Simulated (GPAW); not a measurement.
# CsI: optical spectrum from first principles, part 2 of 2

Aim: the dielectric function of CsI, and the optical constants that follow from it.

GPAW 26.7.0; DFT, PBE, plane-wave PAW (GPAW data sets), scalar-relativistic, RPA, optical limit.

So far. Step 2 (Ground state): There is a gap, 3.94 eV on this mesh (points off the mesh can give less), so no carriers' term is needed.

## Step 4: Dielectric function, RPA

Transitions between filled and empty bands, summed over the zone, give the optical response, so mesh, band count and broadening shape it.

The induced potential is part of this response.

This step: DFT, PBE, plane-wave PAW (GPAW data sets), scalar-relativistic, RPA, optical limit (GPAW 26.7.0).

File df.py:

```python
from gpaw.response.df import DielectricFunction

df = DielectricFunction('full.gpw', frequencies={'type': 'nonlinear', 'domega0': 0.03, 'omega2': 8},
                        ecut=60,
                        eta=0.1,
                        nbands=53,
                        txt='df.txt')
for direction in ['x']:
    df.get_dielectric_function(xc='RPA', direction=direction, filename=f'df_{direction}.csv')
```

Command:

```bash
$ OMP_NUM_THREADS=1 python df.py
```

What it wrote:

```text
Using integrator: PointIntegrator
NonLinearFrequencyDescriptor(from 0.000 to 53.918 eV, 475 points)
Nonperiodic BCs:  [False False False]
Using integrator: PointIntegrator
NonLinearFrequencyDescriptor(from 0.000 to 53.918 eV, 475 points)
Nonperiodic BCs:  [False False False]

Calculating chi0 body with:
    Ground state adapter containing:
    Number of spins: 1
    Number of kpoints: 512
    Number of irreducible kpoints: 35
    Number of completely occupied states: 8
    Number of partially occupied states: 8

    Linear response parametrization:
    q_c: [0.0, 0.0, 0.0]
    Number of frequency points: 475
    Planewave cutoff: 60.0
    Number of bands: 53
    Number of planewaves: 93
    Broadening (eta): 0.1

Integrating chi0 body.

Symmetries of q_c:
    Direct symmetries (Uq -> q): 48
    Indirect symmetries (TUq -> q): 0
In total 48 allowed symmetries.

35 groups of equivalent kpoints. 93.1640625% reduction.

Integral kind: spectral function

Calculating chi0 optical extensions with:
    Ground state adapter containing:
    Number of spins: 1
    Number of kpoints: 512
    Number of irreducible kpoints: 35
    Number of completely occupied states: 8
    Number of partially occupied states: 8

    Linear response parametrization:
    Number of frequency points: 475
    Planewave cutoff: 60.0
    Number of bands: 53
    Number of planewaves: 93
    Broadening (eta): 0.1
Integrating chi0 head and wings.

Symmetries of q_c:
    Direct symmetries (Uq -> q): 48
    Indirect symmetries (TUq -> q): 0
In total 48 allowed symmetries.

35 groups of equivalent kpoints. 93.1640625% reduction.

Integral kind: spectral function wings
```

Elapsed: 14 s, on 1 thread of Arm Neoverse V1, shared host; peak memory 0.4 GiB.

This step gave:

* electronic dielectric constant ε∞, mean over x, y and z (by symmetry where fewer were run): 3.048
* main peak of Im epsilon, first axis: 5.998 eV

Some rows of df_x.csv (energy; Re and Im without local fields; Re and Im with them):

```text
0.000000, 3.695126, -0.000000, 3.048056, -0.000000
0.555532, 3.712192, 0.006204, 3.059974, 0.004332
1.143969, 3.769593, 0.013534, 3.100016, 0.009432
1.768324, 3.883137, 0.023395, 3.179022, 0.016253
2.431988, 4.085700, 0.039057, 3.319399, 0.027005
3.138794, 4.458722, 0.071290, 3.576681, 0.049118
3.893091, 5.330546, 0.268446, 4.182695, 0.201875
4.699832, 6.445359, 1.397597, 4.773546, 0.963643
5.564682, 6.468887, 6.197092, 5.262091, 3.440206
6.494155, 1.909627, 5.489615, 2.217199, 3.635763
7.495775, -0.039976, 6.404704, 2.715326, 3.927194
8.578281, 0.091746, 1.448223, -0.217393, 1.755994
9.751884, 1.290130, 1.339363, 0.961888, 0.991995
11.028587, 1.390035, 1.835465, 1.565201, 1.428253
12.422601, 0.770669, 2.655346, 0.895089, 1.930212
13.950874, 0.146725, 2.097222, 0.516455, 1.175971
15.633783, -1.011711, 1.201216, 0.793686, 1.371333
17.496047, -0.258840, 0.917407, 0.573075, 0.752927
19.567954, 0.044811, 0.286669, 0.163304, 0.700474
```

The Im ε, E ∥ x has structure finer than the step of the table below, so its rows give means over 1 eV, whole bins alone (the curve runs from 0 to 21.9 eV). Peaks (eV: height): 6.0: 5.11, 7.6: 4.57, 11.6: 1.94, 15.8: 1.65.

Values under the direct gap are tails of Lorentzian lines. The Im ε, E ∥ x by photon energy; means over each step:

| photon energy (eV) | Im ε, E ∥ x |
| --- | --- |
| 1 | 0.00823 |
| 2 | 0.0199 |
| 3 | 0.0457 |
| 4 | 0.348 |
| 5 | 1.78 |
| 6 | 3.96 |
| 7 | 3.04 |
| 8 | 3.40 |
| 9 | 1.36 |
| 10 | 0.995 |
| 11 | 1.49 |
| 12 | 1.80 |
| 13 | 1.49 |
| 14 | 1.27 |
| 15 | 1.20 |
| 16 | 1.15 |
| 17 | 0.700 |
| 18 | 0.791 |
| 19 | 0.914 |
| 20 | 0.577 |
| 21 | 0.404 |

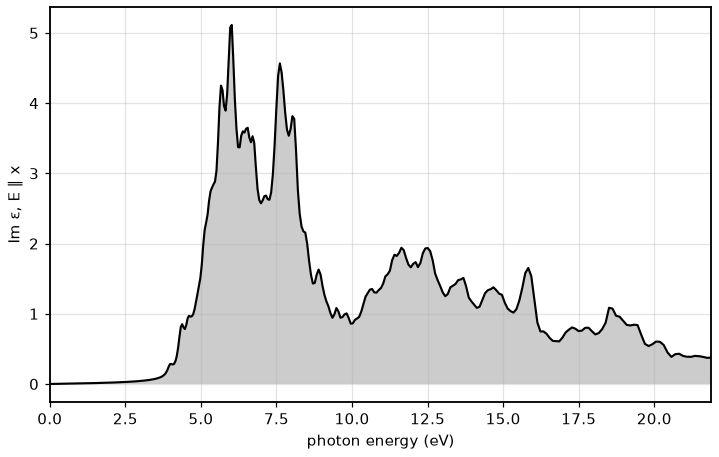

Im ε, E ∥ x, plotted against photon energy.

Table of Re ε, E ∥ x by photon energy:

| photon energy (eV) | Re ε, E ∥ x |
| --- | --- |
| 0 | 3.05 |
| 2 | 3.22 |
| 4 | 4.24 |
| 6 | 3.04 |
| 8 | 0.489 |
| 10 | 1.13 |
| 12 | 1.04 |
| 14 | 0.540 |
| 16 | -0.105 |
| 18 | 0.586 |
| 20 | 0.379 |

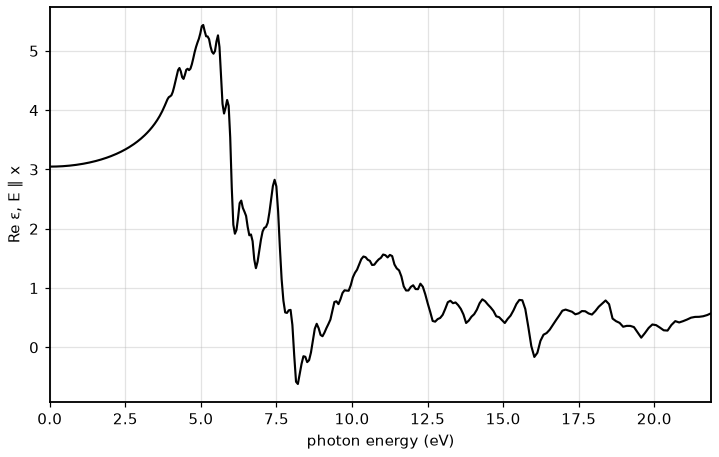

Re ε, E ∥ x against photon energy.

The loss function −Im 1/ε at q → 0, E ∥ x has structure finer than the step of the table below, so its rows give means over 1 eV, whole bins alone (the curve runs from 0 to 21.9 eV). Peaks (eV: height): 9.3: 0.814, 15.1: 0.776, 16.2: 1.31, 19.7: 1.49, 20.4: 1.59.

Values under the direct gap are tails of Lorentzian lines. Table of loss function −Im 1/ε at q → 0, E ∥ x by energy loss; means over each step:

| energy loss (eV) | loss function −Im 1/ε at q → 0, E ∥ x |
| --- | --- |
| 1 | 8.6e-4 |
| 2 | 0.00190 |
| 3 | 0.00361 |
| 4 | 0.0173 |
| 5 | 0.0584 |
| 6 | 0.154 |
| 7 | 0.229 |
| 8 | 0.301 |
| 9 | 0.675 |
| 10 | 0.446 |
| 11 | 0.337 |
| 12 | 0.419 |
| 13 | 0.572 |
| 14 | 0.632 |
| 15 | 0.681 |
| 16 | 0.878 |
| 17 | 0.926 |
| 18 | 0.762 |
| 19 | 0.937 |
| 20 | 1.34 |
| 21 | 1.10 |

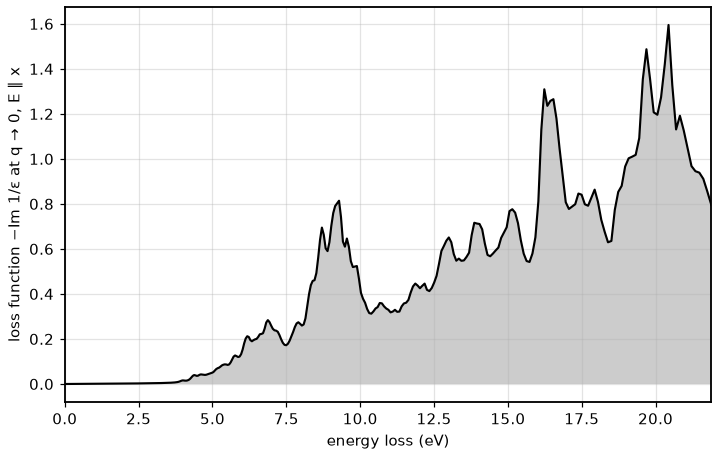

Loss function −Im 1/ε at q → 0, E ∥ x, plotted against energy loss.

The reflectivity at normal incidence, E ∥ x has structure finer than the step of the table below, so its rows give means over 2 eV, whole bins alone (the curve runs from 0 to 21.9 eV). Peaks (eV: height): 6.0: 24.4, 8.1: 29.9, 12.7: 14.0, 13.8: 11.9, 15.0: 10.5, 16.0: 20.8, 19.6: 12.8.

Table of reflectivity at normal incidence, E ∥ x by photon energy; means over each step:

| photon energy (eV) | reflectivity at normal incidence, E ∥ x (%) |
| --- | --- |
| 2 | 8.19 |
| 4 | 12.3 |
| 6 | 19.1 |
| 8 | 20.2 |
| 10 | 6.31 |
| 12 | 10.4 |
| 14 | 9.21 |
| 16 | 10.5 |
| 18 | 6.08 |
| 20 | 8.35 |

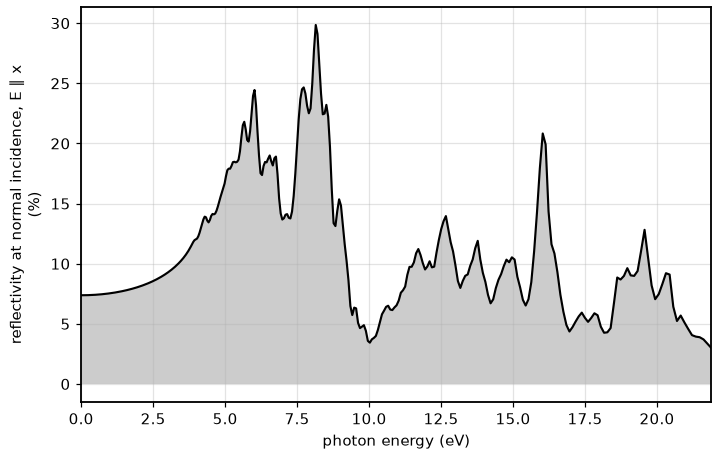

Reflectivity at normal incidence, E ∥ x, plotted against photon energy.

The Im ε, E ∥ x has structure finer than the step of the table below, so its rows give means over 1 eV, whole bins alone (the curve runs from 0 to 21.9 eV). Peaks (eV: height): without local fields 6.0: 7.11, 6.5: 5.49, 7.5: 6.40, 13.3: 2.88; with local fields 6.0: 5.11, 7.6: 4.57, 11.6: 1.94, 15.8: 1.65.

Values under the direct gap are tails of Lorentzian lines. Im ε, E ∥ x against photon energy; means over each step:

| photon energy (eV) | without local fields | with local fields |
| --- | --- | --- |
| 1 | 0.0118 | 0.00823 |
| 2 | 0.0287 | 0.0199 |
| 3 | 0.0662 | 0.0457 |
| 4 | 0.479 | 0.348 |
| 5 | 2.92 | 1.78 |
| 6 | 5.89 | 3.96 |
| 7 | 4.79 | 3.04 |
| 8 | 3.01 | 3.40 |
| 9 | 1.41 | 1.36 |
| 10 | 1.52 | 0.995 |
| 11 | 1.85 | 1.49 |
| 12 | 2.48 | 1.80 |
| 13 | 2.57 | 1.49 |
| 14 | 2.37 | 1.27 |
| 15 | 1.97 | 1.20 |
| 16 | 0.801 | 1.15 |
| 17 | 1.01 | 0.700 |
| 18 | 0.725 | 0.791 |
| 19 | 0.390 | 0.914 |
| 20 | 0.302 | 0.577 |
| 21 | 0.270 | 0.404 |

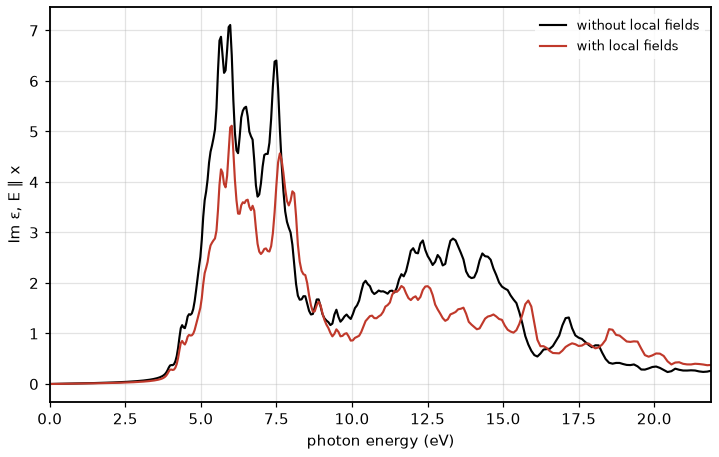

Im ε, E ∥ x, plotted against photon energy.

At chosen wavelengths:

| wavelength (nm) | n | k | R (%) | 1/α |
| --- | --- | --- | --- | --- |
| 1550 | 1.75 | 0.002 | 7.5 | 68 µm |
| 1064 | 1.76 | 0.003 | 7.6 | 31 µm |
| 800 | 1.77 | 0.004 | 7.8 | 17 µm |
| 633 | 1.79 | 0.005 | 8.1 | 9.6 µm |
| 450 | 1.85 | 0.009 | 8.9 | 3.8 µm |
| 308 | 2.06 | 0.069 | 12.1 | 355 nm |
| 248 | 2.34 | 0.338 | 16.9 | 58 nm |

Below the direct gap, k and the depth come from the tails of the Lorentzian lines, not from transitions.

Rows near the edge hang on the gap, which this functional as a rule makes too small, and phonon-assisted absorption is left out.

## Step 5: What came out

```yaml
electronic_dielectric_constant_eps_infinity_mean_over_x_y_and_z_by_symmetry_where_fewer_were_run_rpa: 3.05
main_peak_of_im_epsilon_first_axis: 6.00 eV
```

In words: At this level (PBE, RPA) CsI has ε∞ = 3.05 and n = 1.75 at 1550 nm, and Im ε peaks at 6.0 eV. On the mesh the gap is 3.89 eV and the least direct gap 3.98 eV, so on this mesh the band edges lie at different points. Local fields change the static value along x from 3.70 to 3.05 (-18 %). Distinct maxima of Im ε, read by a parabola through the highest points, lie at 5.68 eV (4.3), 6.00 eV (5.2), 7.62 eV (4.6) and 8.05 eV (3.8). Excitons and phonon-assisted transitions are missing; PBE gaps are as a rule too small, which pulls the onset down and ε∞ up. Spin-orbit coupling is left out although heavy atoms are present. The sum runs over mesh points, so small or evenly spaced maxima can still be ripples of the mesh.

[Machine, clock and banner lines and Python warnings are left out of the logs.]

[Logs are printed without paths, hosts, clocks, repeated set-up lines and the standing remarks that a program may print on its own settings, such as how far it seeks lower states.]

[Hosts, paths, dates, database ids (printed as entryN), source tags and the programs' standing remarks are cut or masked in the printed files.]
